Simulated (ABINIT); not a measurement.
## Completion of the band sum in GW: GaN (P6_3mc)

Can a closure trick stand in for empty bands in GW on GaN (P6_3mc)?

Program: ABINIT 10.8.3. Level of theory: PBE and many-body steps on it, plane waves. Results are calculated unless marked as measured.

The database entry behind the starting cell has ideal inner coordinates that were not refined, so it need not match the best structure at ambient conditions.

## 1. The starting structure

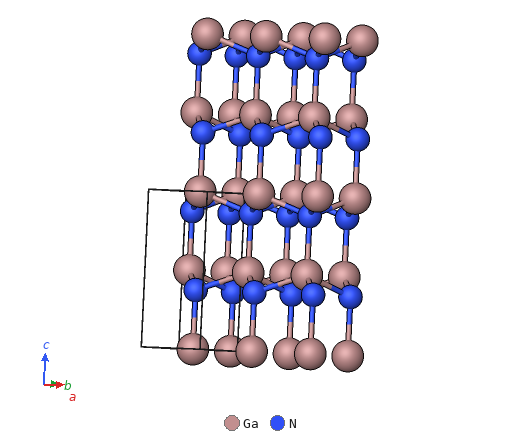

Start, viewed slightly off an axis; gallium pink, nitrogen blue. 3×2×2 cells are drawn. Some periodic images of atoms are drawn too.

The cell and positions come from the Crystallography Open Database and are kept as given unless a step says otherwise.

## 2. Empty states on the mesh, 3×3×2 mesh, 97 bands

This step: ABINIT 10.8.3; DFT, PBE, plane waves, norm-conserving pseudopotentials.

The sums over transitions need many empty states on a uniform mesh; this step solves for them.

run.abi reads:

```
acell 3*1.0 Angstrom
rprim 
  3.190000000016 -0.000000000004 0.000000000000
  -1.595000000005 2.762621038088 0.000000000000
  0.000000000000 0.000000000000 5.189000000000
ntypat 2
znucl 31 7
natom 4
typat 1 1 2 2
xred 
  0.666666666667 0.333333333333 0.000000000000
  0.333333333333 0.666666666667 0.500000000000
  0.666666666667 0.333333333333 0.375000000000
  0.333333333333 0.666666666667 0.875000000000
pp_dirpath "pseudos"
pseudos "Ga.upf, N.upf"
ecut 45
ngkpt 3 3 2
nshiftk 1
shiftk 0 0 0
kptopt 1
chksymbreak 0
iscf -2
irdden 1
istwfk *1
nband 97
nbdbuf 8
tolwfr 1e-09
nstep 60
prtvol 0
indata_prefix "in"
outdata_prefix "out"
tmpdata_prefix "tmp"
```

Command:

```console
> OMP_NUM_THREADS=1 mpirun -n 6 abinit run.abi > log
```

Numbers of over 12 decimals in the logs are rounded to 6 here.

Output:

```text
.Version 10.8.3 of ABINIT. v10.8.2 released Aug 2026.

 Symmetries : space group P6_3 m c (#186); Bravais hP (primitive hexag.)
[... echo of the input left out ...]
== DATASET  1 ==================================================================
-   mpi_nproc: 6, omp_nthreads: 1 (-1 if OMP is not activated)

--- !DatasetInfo
iteration_state: {dtset: 1, }
dimensions: {natom: 4, nkpt: 6, mband: 97, nsppol: 1, nspinor: 1, nspden: 1, mpw: 4506, }
cutoff_energies: {ecut:  45.0, pawecutdg:  -1.0, }
[...]
2.39491    2.42879    2.44211    2.44211    2.53875    2.53875    2.56499    2.57428
   2.59055    2.59055    2.67955    2.71050    2.71051    2.71588    2.74353    2.74360
   2.78137
 prteigrs : prtvol=0 or 1, do not print more k-points.

== END DATASET(S) ==============================================================
================================================================================

 -outvars: echo values of variables after computation  --------
            nband          97
             nkpt           6
          spgroup         186
 [... the other variables as echoed above ...]

 Calculation completed.
```

Elapsed: 12 s, on 6 MPI ranks of INTEL XEON PLATINUM 8581C at 2.10GHz (Emerald Rapids), shared host; peak memory 0.51 GiB; 74 s of CPU time.

Numbers from this step:

```yaml
gap: 1.919 eV
k_of_the_valence_top: 0, 0, 0
k_of_the_conduction_bottom: 0, 0, 0
least_direct_gap: 1.919 eV
k_points_computed: 6
lowest_point_of_the_top_converged_band_above_the_valence_top: 62.9568 eV
```

On this mesh the gap is 1.919 eV.

The density comes from a self-consistent run that is not shown.

## 3. Screening, 3×3×2 mesh, 89 bands, screening to 152.4 eV

The RPA dielectric matrix is built and inverted for each q.

This step: RPA screening on PBE, plane waves, norm-conserving pseudopotentials.

Edit run.abi of step 2 so:

```diff
@@ -22,10 +22,11 @@
 chksymbreak 0
-iscf -2
-irdden 1
 istwfk *1
-nband 97
-nbdbuf 8
-tolwfr 1e-09
-nstep 60
-prtvol 0
+occopt 1
+irdwfk 1
+optdriver 3
+nband 89
+ecuteps 5.6
+inclvkb 2
+awtr 1
+symchi 1
 indata_prefix "in"
```

Command:

```console
> OMP_NUM_THREADS=1 mpirun -n 8 abinit run.abi > log
```

Output:

```text
.Version 10.8.3 of ABINIT. v10.8.2 released Aug 2026.

 Symmetries : space group P6_3 m c (#186); Bravais hP (primitive hexag.)
[... echo of the input left out ...]
== DATASET  1 ==================================================================
-   mpi_nproc: 8, omp_nthreads: 1 (-1 if OMP is not activated)

--- !DatasetInfo
iteration_state: {dtset: 1, }
dimensions: {natom: 4, nkpt: 6, mband: 89, nsppol: 1, nspinor: 1, nspden: 1, mpw: 4506, }
cutoff_energies: {ecut:  45.0, pawecutdg:  -1.0, }
electrons: {nelect:   5.20000000E+01, charge:   0.00000000E+00, occopt:   1.00000000E+00, tsmear:   1.00000000E-02, }

 SCREENING: Calculation of the susceptibility and dielectric matrices

 Based on a program developped by R.W. Godby, V. Olevano, G. Onida, and L. Reining.
 Incorporated in ABINIT by V. Olevano, G.-M. Rignanese, and M. Torrent.
.Using double precision arithmetic ; gwpc =  8

[... cell and pseudopotentials left out ...]
--------------------------------------------------------------------------------

 ==== K-mesh for the wavefunctions ====
 Number of points in the irreducible wedge :     6
[... list of points left out ...]
 Together with 12 symmetry operations and time-reversal symmetry
 yields    18 points in the full Brillouin Zone.

 ==== Q-mesh for the screening function ====
 Number of points in the irreducible wedge :     6
[... list of points left out ...]
 Together with 12 symmetry operations and time-reversal symmetry
 yields    18 points in the full Brillouin Zone.

 setmesh: FFT mesh size selected  =    24x   24x   40
          total number of points  =        23040

 vcoul_init : cutoff-mode = AUXILIARY_FUNCTION
 q-points for optical limit:   1
     1)      0.000010    0.000020    0.000030

- screening: taking advantage of time-reversal symmetry
- Maximum band index for partially occupied states nbvw = 26
- Remaining bands to be divided among processors   nbcw = 63
- Number of bands treated by each node ~7

 Number of electrons calculated from density =   52.0000; Expected =   52.0000
 average of density, n =  0.168504
 r_s =    1.1231
 omega_plasma =   39.5969 [eV]

 calculating chi0 at frequencies [eV] :
  1    0.000000E+00    0.000000E+00
  2    0.000000E+00    3.959690E+01

--------------------------------------------------------------------------------
  q-point number  1        q = ( 0.000000, 0.000000, 0.000000) [r.l.u.]
--------------------------------------------------------------------------------
[... chi0 elements left out ...]
 For q-point:  0.000010 0.000020 0.000030
  dielectric constant =   9.8535
  dielectric constant without local fields =  10.6271

  Average fulfillment of the sum rule on Im[epsilon] for q-point    1 :     32.93  [%]
[... wings left out ...]
  q-point number  2        q = ( 0.333333, 0.000000, 0.000000) [r.l.u.]
--------------------------------------------------------------------------------
[... chi0 elements left out ...]
  Average fulfillment of the sum rule on Im[epsilon] for q-point    2 :     36.49  [%]

 [... 4 further q-points ...]
```

Wall time 9.7 s (8 MPI ranks); peak memory 1.3 GiB.

Numbers from this step:

- ε∞ with local fields, on this mesh, along the program's q direction: 9.854
- the same without local fields: 10.63
- plasma frequency: 39.60 eV
- plane waves in the screening matrix: 197

Local fields lower ε∞ by 7 %. On a Γ-centred mesh this coarse the value itself is usually too large, while a short band sum pulls it down.

## 4. 89 bands

The self-energy is evaluated for the states that the input lists, and the levels follow from it, in one-shot runs by the linearised quasiparticle equation.

This step: G0W0 on PBE, plane waves, norm-conserving pseudopotentials.

Edit run.abi of step 3 so:

```diff
@@ -25,8 +25,15 @@
 irdwfk 1
-optdriver 3
+optdriver 4
 nband 89
+gwcalctyp 0
+ecutsigx 45
+symsigma 1
+nkptgw 1
+kptgw 
+  0.0000000000 0.0000000000 0.0000000000
+bdgw 
+  25 28
 ecuteps 5.6
-inclvkb 2
-awtr 1
-symchi 1
+irdscr 1
+ppmodel 1
 indata_prefix "in"
```

Output:

```text
.Version 10.8.3 of ABINIT. v10.8.2 released Aug 2026.

 Symmetries : space group P6_3 m c (#186); Bravais hP (primitive hexag.)
[... echo of the input left out ...]
== DATASET  1 ==================================================================
-   mpi_nproc: 8, omp_nthreads: 1 (-1 if OMP is not activated)

--- !DatasetInfo
iteration_state: {dtset: 1, }
dimensions: {natom: 4, nkpt: 6, mband: 89, nsppol: 1, nspinor: 1, nspden: 1, mpw: 4506, }
cutoff_energies: {ecut:  45.0, pawecutdg:  -1.0, }
electrons: {nelect:   5.20000000E+01, charge:   0.00000000E+00, occopt:   1.00000000E+00, tsmear:   1.00000000E-02, }

 SIGMA: Calculation of the GW corrections

 Based on a program developped by R.W. Godby, V. Olevano, G. Onida, and L. Reining.
 Incorporated in ABINIT by V. Olevano, G.-M. Rignanese, and M. Torrent.
.Using double precision arithmetic ; gwpc =  8

[... cell and pseudopotentials left out ...]
--------------------------------------------------------------------------------

 ==== K-mesh for the wavefunctions ====
 Number of points in the irreducible wedge :     6
[... list of points left out ...]
 Together with 12 symmetry operations and time-reversal symmetry
 yields    18 points in the full Brillouin Zone.

 ==== Q-mesh for screening function ====
 Number of points in the irreducible wedge :     6
[... list of points left out ...]
 Together with 12 symmetry operations and time-reversal symmetry
 yields    18 points in the full Brillouin Zone.

 vcoul_init : cutoff-mode = AUXILIARY_FUNCTION
 q-points for optical limit:   1
     1)      0.000010    0.000020    0.000030
 setmesh: FFT mesh size selected  =    32x   32x   60
          total number of points  =        61440

 Number of electrons calculated from density =   52.0000; Expected =   52.0000
 average of density, n =  0.168504
 r_s =    1.1231
 omega_plasma =   39.5969 [eV]

 === KS Band Gaps ===
  >>>> For spin  1
   Minimum direct gap =   1.9190 [eV], located at k-point      :   0.0000  0.0000  0.0000
   Fundamental gap    =   1.9190 [eV], Top of valence bands at :   0.0000  0.0000  0.0000
                                       Bottom of conduction at :   0.0000  0.0000  0.0000
 SIGMA fundamental parameters:
 PLASMON POLE MODEL  1
 number of plane-waves for SigmaX                 4427
 number of plane-waves for SigmaC and W            197
 number of plane-waves for wavefunctions          4427
 number of bands                                    89
 number of independent spin polarizations            1
 number of spinorial components                      1
 number of k-points in IBZ                           6
 number of q-points in IBZ                           6
 number of symmetry operations                      12
 number of k-points in BZ                           18
 number of q-points in BZ                           18
 number of frequencies for dSigma/dE                 9
 frequency step for dSigma/dE [eV]                0.25
 number of omega for Sigma on real axis              0
 max omega for Sigma on real axis  [eV]           0.00
 zcut for avoiding poles [eV]                     0.10

 EPSILON^-1 parameters (SCR file):
 dimension of the eps^-1 matrix on file            197
 dimension of the eps^-1 matrix used               197
 number of plane-waves for wavefunctions          4427
 number of bands                                    89
 number of q-points in IBZ                           6
 number of frequencies                               2
 number of real frequencies                          1
 number of imag frequencies                          1

 matrix elements of self-energy operator (all in [eV])

 Perturbative Calculation

--- !SelfEnergy_ee
iteration_state: {dtset: 1, }
kpoint     : [   0.000,    0.000,    0.000, ]
spin       : 1
KS_gap     :    1.919
QP_gap     :    2.612
Delta_QP_KS:    0.693
data: !SigmaeeData |
     Band     E0 <VxcDFT>   SigX SigC(E0)      Z dSigC/dE  Sig(E)    E-E0       E
       25   6.903 -19.100 -22.606   3.605   0.796  -0.257 -19.021   0.079   6.981
       26   6.903 -19.100 -22.606   3.605   0.796  -0.257 -19.021   0.079   6.981
       27   8.822 -14.182  -9.590  -3.652   0.821  -0.219 -13.410   0.772   9.593
       28  11.172 -13.937  -8.620  -4.202   0.830  -0.205 -13.011   0.926  12.098

== END DATASET(S) ==============================================================
================================================================================

 -outvars: echo values of variables after computation  --------
           etotal      0.0000000000E+00
            nband          89
             nkpt           6
          spgroup         186
 [... the other variables as echoed above ...]

 Calculation completed.
```

Wall time 3 s (8 MPI ranks); peak memory 0.14 GiB; 22 s of CPU time.

This step gave:

| Item | Value |
| --- | --- |
| G0W0 gap on the points computed | 2.612 eV |
| starting gap on the mesh | 1.919 eV |
| k of the valence top | 0, 0, 0 |
| k of the conduction bottom | 0, 0, 0 |
| Z at the valence top | 0.796 |
| Z at the conduction bottom | 0.821 |
| least direct G0W0 gap on the computed points | 2.612 eV |

The gap on the mesh goes from 1.92 eV to 2.61 eV, a correction of +0.69 eV.

## 5. Screening, 3×3×2 mesh, 34 bands, screening to 152.4 eV

This step: RPA screening on PBE, plane waves, norm-conserving pseudopotentials.

Edit run.abi of step 4 so:

```diff
@@ -25,15 +25,8 @@
 irdwfk 1
-optdriver 4
-nband 89
-gwcalctyp 0
-ecutsigx 45
-symsigma 1
-nkptgw 1
-kptgw 
-  0.0000000000 0.0000000000 0.0000000000
-bdgw 
-  25 28
+optdriver 3
+nband 34
 ecuteps 5.6
-irdscr 1
-ppmodel 1
+inclvkb 2
+awtr 1
+symchi 1
 indata_prefix "in"
```

Output:

```text
.Version 10.8.3 of ABINIT. v10.8.2 released Aug 2026.

 Symmetries : space group P6_3 m c (#186); Bravais hP (primitive hexag.)
[... echo of the input left out ...]
== DATASET  1 ==================================================================
-   mpi_nproc: 8, omp_nthreads: 1 (-1 if OMP is not activated)

--- !DatasetInfo
iteration_state: {dtset: 1, }
dimensions: {natom: 4, nkpt: 6, mband: 34, nsppol: 1, nspinor: 1, nspden: 1, mpw: 4506, }
cutoff_energies: {ecut:  45.0, pawecutdg:  -1.0, }
electrons: {nelect:   5.20000000E+01, charge:   0.00000000E+00, occopt:   1.00000000E+00, tsmear:   1.00000000E-02, }

 SCREENING: Calculation of the susceptibility and dielectric matrices

 Based on a program developped by R.W. Godby, V. Olevano, G. Onida, and L. Reining.
 Incorporated in ABINIT by V. Olevano, G.-M. Rignanese, and M. Torrent.
.Using double precision arithmetic ; gwpc =  8

[... cell and pseudopotentials left out ...]
--------------------------------------------------------------------------------

 ==== K-mesh for the wavefunctions ====
 Number of points in the irreducible wedge :     6
[... list of points left out ...]
 Together with 12 symmetry operations and time-reversal symmetry
 yields    18 points in the full Brillouin Zone.

 ==== Q-mesh for the screening function ====
 Number of points in the irreducible wedge :     6
[... list of points left out ...]
 Together with 12 symmetry operations and time-reversal symmetry
 yields    18 points in the full Brillouin Zone.

 setmesh: FFT mesh size selected  =    24x   24x   40
          total number of points  =        23040

 vcoul_init : cutoff-mode = AUXILIARY_FUNCTION
 q-points for optical limit:   1
     1)      0.000010    0.000020    0.000030

- screening: taking advantage of time-reversal symmetry
- Maximum band index for partially occupied states nbvw = 26
- Remaining bands to be divided among processors   nbcw = 8
- Number of bands treated by each node ~1

 Number of electrons calculated from density =   52.0000; Expected =   52.0000
 average of density, n =  0.168504
 r_s =    1.1231
 omega_plasma =   39.5969 [eV]

 calculating chi0 at frequencies [eV] :
  1    0.000000E+00    0.000000E+00
  2    0.000000E+00    3.959690E+01

--------------------------------------------------------------------------------
  q-point number  1        q = ( 0.000000, 0.000000, 0.000000) [r.l.u.]
--------------------------------------------------------------------------------
[... chi0 elements left out ...]
 For q-point:  0.000010 0.000020 0.000030
  dielectric constant =   9.5723
  dielectric constant without local fields =  10.3617

  Average fulfillment of the sum rule on Im[epsilon] for q-point    1 :      8.39  [%]
[... wings left out ...]
  q-point number  2        q = ( 0.333333, 0.000000, 0.000000) [r.l.u.]
--------------------------------------------------------------------------------
[... chi0 elements left out ...]
  Average fulfillment of the sum rule on Im[epsilon] for q-point    2 :     11.95  [%]

 [... 4 further q-points ...]
```

Elapsed: 3.4 s, on 8 MPI ranks; peak memory 1.2 GiB; 25 s of CPU time.

This step gave:

| Property | Result |
| --- | --- |
| ε∞ with local fields, on this mesh, along the program's q direction | 9.572 |
| the same without local fields | 10.36 |
| plasma frequency | 39.60 eV |
| plane waves in the screening matrix | 197 |

## 6. 34 bands

This step: G0W0 on PBE, plane waves, norm-conserving pseudopotentials.

Edit run.abi of step 5 so:

```diff
@@ -25,8 +25,15 @@
 irdwfk 1
-optdriver 3
+optdriver 4
 nband 34
+gwcalctyp 0
+ecutsigx 45
+symsigma 1
+nkptgw 1
+kptgw 
+  0.0000000000 0.0000000000 0.0000000000
+bdgw 
+  25 28
 ecuteps 5.6
-inclvkb 2
-awtr 1
-symchi 1
+irdscr 1
+ppmodel 1
 indata_prefix "in"
```

Output:

```text
.Version 10.8.3 of ABINIT. v10.8.2 released Aug 2026.

 Symmetries : space group P6_3 m c (#186); Bravais hP (primitive hexag.)
[... echo of the input left out ...]
== DATASET  1 ==================================================================
-   mpi_nproc: 8, omp_nthreads: 1 (-1 if OMP is not activated)

--- !DatasetInfo
iteration_state: {dtset: 1, }
dimensions: {natom: 4, nkpt: 6, mband: 34, nsppol: 1, nspinor: 1, nspden: 1, mpw: 4506, }
cutoff_energies: {ecut:  45.0, pawecutdg:  -1.0, }
electrons: {nelect:   5.20000000E+01, charge:   0.00000000E+00, occopt:   1.00000000E+00, tsmear:   1.00000000E-02, }

 SIGMA: Calculation of the GW corrections

 Based on a program developped by R.W. Godby, V. Olevano, G. Onida, and L. Reining.
 Incorporated in ABINIT by V. Olevano, G.-M. Rignanese, and M. Torrent.
.Using double precision arithmetic ; gwpc =  8

[... cell and pseudopotentials left out ...]
--------------------------------------------------------------------------------

 ==== K-mesh for the wavefunctions ====
 Number of points in the irreducible wedge :     6
[... list of points left out ...]
 Together with 12 symmetry operations and time-reversal symmetry
 yields    18 points in the full Brillouin Zone.

 ==== Q-mesh for screening function ====
 Number of points in the irreducible wedge :     6
[... list of points left out ...]
 Together with 12 symmetry operations and time-reversal symmetry
 yields    18 points in the full Brillouin Zone.

 vcoul_init : cutoff-mode = AUXILIARY_FUNCTION
 q-points for optical limit:   1
     1)      0.000010    0.000020    0.000030
 setmesh: FFT mesh size selected  =    32x   32x   60
          total number of points  =        61440

 Number of electrons calculated from density =   52.0000; Expected =   52.0000
[...]
number of k-points in IBZ                           6
 number of q-points in IBZ                           6
 number of symmetry operations                      12
 number of k-points in BZ                           18
 number of q-points in BZ                           18
 number of frequencies for dSigma/dE                 9
 frequency step for dSigma/dE [eV]                0.25
 number of omega for Sigma on real axis              0
 max omega for Sigma on real axis  [eV]           0.00
 zcut for avoiding poles [eV]                     0.10

 EPSILON^-1 parameters (SCR file):
 dimension of the eps^-1 matrix on file            197
 dimension of the eps^-1 matrix used               197
 number of plane-waves for wavefunctions          4427
 number of bands                                    34
 number of q-points in IBZ                           6
 number of frequencies                               2
 number of real frequencies                          1
 number of imag frequencies                          1

 matrix elements of self-energy operator (all in [eV])

 Perturbative Calculation

--- !SelfEnergy_ee
iteration_state: {dtset: 1, }
kpoint     : [   0.000,    0.000,    0.000, ]
spin       : 1
KS_gap     :    1.919
QP_gap     :    2.977
Delta_QP_KS:    1.058
data: !SigmaeeData |
     Band     E0 <VxcDFT>   SigX SigC(E0)      Z dSigC/dE  Sig(E)    E-E0       E
       25   6.903 -19.100 -22.606   4.367   0.786  -0.273 -18.423   0.676   7.579
       26   6.903 -19.100 -22.606   4.367   0.786  -0.273 -18.423   0.676   7.579
       27   8.822 -14.182  -9.590  -2.468   0.817  -0.224 -12.447   1.735  10.556
       28  11.172 -13.937  -8.620  -2.757   0.832  -0.202 -11.806   2.131  13.303

== END DATASET(S) ==============================================================
================================================================================

 -outvars: echo values of variables after computation  --------
           etotal      0.0000000000E+00
            nband          34
             nkpt           6
          spgroup         186
 [... the other variables as echoed above ...]

 Calculation completed.
```

It took 2.6 s on 8 MPI ranks; peak memory 0.14 GiB.

This step gave:

```yaml
g0w0_gap_on_the_points_computed: 2.977 eV
starting_gap_on_the_mesh: 1.919 eV
k_of_the_valence_top: 0, 0, 0
k_of_the_conduction_bottom: 0, 0, 0
z_at_the_valence_top: 0.786
z_at_the_conduction_bottom: 0.817
least_direct_g0w0_gap_on_the_computed_points: 2.977 eV
```

Against G0W0 in ABINIT (3×3×2 mesh, 89 bands, screening to 152.4 eV, Godby-Needs plasmon pole), the gap moves by +0.365 eV.

(Continued in part 2 of 2.)

[Paths, hosts, dates, memory and timing lines, banners, echoed tables and standing remarks are left out of the program output.]

[Logs are printed without paths, hosts, clocks, repeated set-up lines and the standing remarks that a program may print on its own settings, such as how far it seeks lower states.]

[Runs of the session that timed out or met a known fault of the program may be left out.]

[Hosts, paths, dates, database ids (printed as entryN), source tags and the programs' standing remarks are cut or masked in the printed files.]

[G0W0 gaps are taken among the corrected bands and points alone; a level outside them can change the order at an edge.]

[Where the unnamed code stands beside ABINIT at settings called matched, ABINIT's density can come from a denser mesh and the files from another edition; pairs whose starting gaps differed by over 0.03 eV were left out, so agreement reads better than it is.]
